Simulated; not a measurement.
Si5H10OF4: single-point calculation

- system: Si5H10OF4
- method: RKS PBE0-D4/def2-TZVPP

The geometry is a transition state. The reaction was set up to form Si1–O7 and F2–H6 and to break Si1–F2 and H6–O7 (atoms counted from 1 in the order of the input); sticks are drawn by distance alone. The geometry comes from this level: PBE0-D4/def2-TZVP.

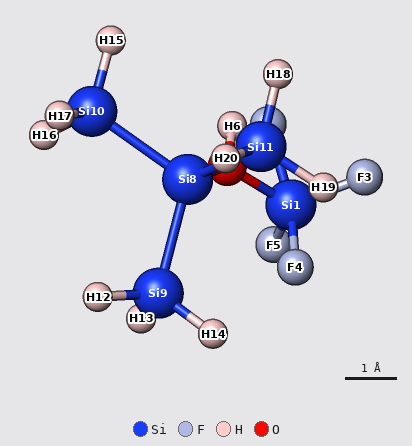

**Figure 1.** The structure as given in the input (ball-and-stick view, seen at a tilt; atoms are numbered from 1 in the order of the input). Bond lengths as drawn: F–Si 1.58 to 1.89 Å, H–O 1.17 Å, H–Si 1.48 to 1.49 Å, O–Si 1.72 Å and Si–Si 2.34 Å.

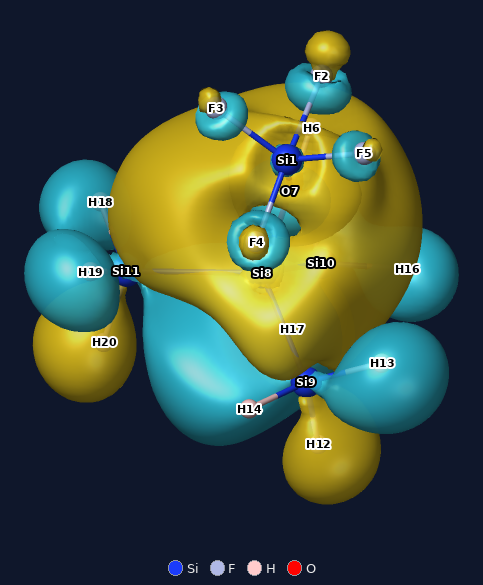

**Figure 2.** The LUMO at ±0.04 Å⁻³ᐟ² (yellow and cyan are the two phases), seen at an oblique angle. It lies mainly on Si8 (35 %), Si11 (15 %), Si10 (10 %) and Si9 (10 %). Its energy is −1.62 eV.

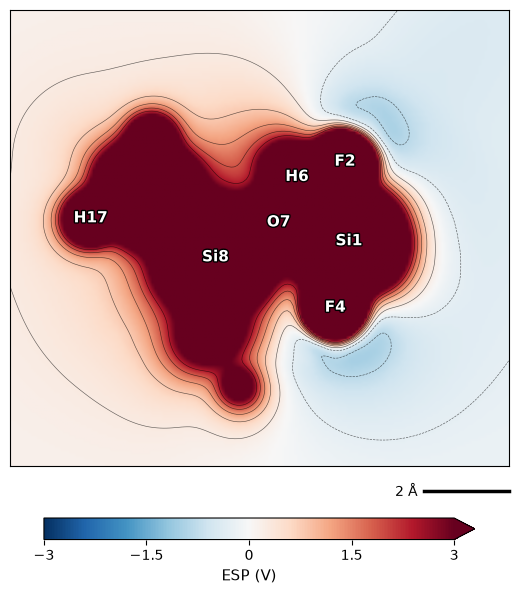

**Figure 3.** Molecular electrostatic potential on the plane of atoms F2, Si1 and F4.

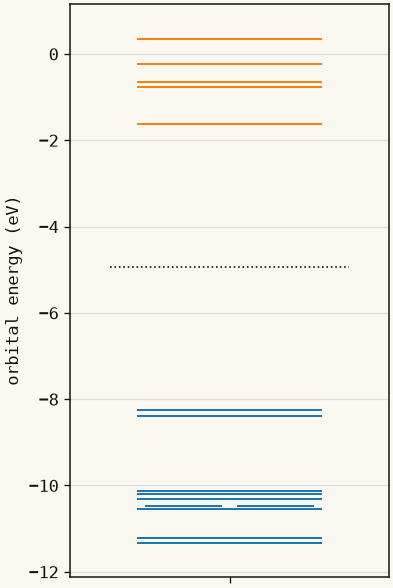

**Figure 4.** Orbital energies near the frontier; the dotted line parts filled from empty levels, and levels within 0.02 eV of each other stand side by side. Highest filled −8.24 eV, lowest empty −1.62 eV, 6.62 eV apart.

The input and output of the run follow.

Input
```yaml
crystal:
  periodic: [false, false, false]
  atoms:
    - {symbol: Si, position_ang: [-1.556902, 1.752676, -1.160201]}
    - {symbol: F, position_ang: [-1.120306, 3.154025, 0.030119]}
    - {symbol: F, position_ang: [-0.946624, 2.611907, -2.331887]}
    - {symbol: F, position_ang: [-1.685497, 0.340905, -1.925649]}
    - {symbol: F, position_ang: [-3.075297, 1.979177, -0.806858]}
    - {symbol: H, position_ang: [-0.521074, 2.212256, 0.436193]}
    - {symbol: O, position_ang: [-0.491673, 1.117961, 0.037093]}
    - {symbol: Si, position_ang: [0.346217, -0.367268, 0.288276]}
    - {symbol: Si, position_ang: [-1.163023, -2.135875, -0.016531]}
    - {symbol: Si, position_ang: [1.105306, -0.287812, 2.501787]}
    - {symbol: Si, position_ang: [2.135048, -0.465850, -1.220704]}
    - {symbol: H, position_ang: [-0.685219, -3.261052, 0.834279]}
    - {symbol: H, position_ang: [-2.507107, -1.706576, 0.448399]}
    - {symbol: H, position_ang: [-1.210338, -2.578658, -1.430635]}
    - {symbol: H, position_ang: [1.915445, 0.939307, 2.726521]}
    - {symbol: H, position_ang: [-0.037485, -0.301882, 3.452452]}
    - {symbol: H, position_ang: [1.952973, -1.488794, 2.723828]}
    - {symbol: H, position_ang: [3.079187, 0.659516, -0.987853]}
    - {symbol: H, position_ang: [1.628888, -0.418172, -2.616113]}
    - {symbol: H, position_ang: [2.837581, -1.755691, -0.982516]}
basis:
  gaussian: {orbitals: def2-TZVPP}
hamiltonian: {xc: pbe0, dispersion: d4}
output: {orbitals: {seedname: orbitals}}
```

Run as:
```bash
dft run in.yaml --threads 4 --pin off --events-out ev --progress --plain --max-ram 66560MiB --backend cuda --devices 0, --max-vram 37GiB
```

Output
```
Functional definition: PBE0
  name "PBE0"
  cite "Adamo & Barone, J. Chem. Phys. 110, 6158 (1999) doi:10.1063/1.478522"
  cite "Perdew, Burke & Ernzerhof, Phys. Rev. Lett. 77, 3865 (1996) doi:10.1103/PhysRevLett.77.3865"
  parent pbe
  parameter a = 0.25
  parameter kappa = 0.804
  parameter beta = 0.06672455060314922
  exchange = (1 - a)*pbe_x(kappa = kappa, mu = beta*pi^2/3) + a*exact_x
  correlation = pbe_c(beta = beta)
2820 factors; their error is unknown
mean field evaluation 1: about -52443.8081 eV, gradient 7.1e1 eV
mean field evaluation 2: about -52437.9849 eV, gradient 9.6e1 eV
mean field evaluation 4: about -52450.8285 eV, gradient 4.9e0 eV
mean field evaluation 8: about -52450.8605 eV, gradient 5.4e-2 eV
mean field evaluation 16: about -52450.9845 eV, gradient 1.4e-4 eV
mean field -52450.98452397 eV, -1927.5381287017 hartree, gradient 2.2e-5 eV, S^2 0.000000; 0 other end points of the search recorded, 0 dependent functions left out
reference -52450.98457253 eV, -1927.5381304862 hartree; 62, 62 occupied and 443, 443 virtual orbitals, 2820 factors
Total energy: -52451.57136678 eV, -1927.5596947771 hartree
```

Summary

- outcome: converged
- total energy: −52451.5714 eV
- mean-field energy: −52450.9846 eV
- dispersion energy: −0.5868 eV
- SCF solution under orbital rotations: stable
- HOMO: −8.24 eV
- LUMO: −1.62 eV
- hardware: 4 CPU threads and a GPU, shared host
- wall time: 3.7 s (CPU time 5.4 s)
- peak memory: 1.1 GiB

Hardware used: one NVIDIA H100 GPU, with 4 threads of AMD EPYC 7R13. The machine and GPU were shared with other jobs. The program was a development build.
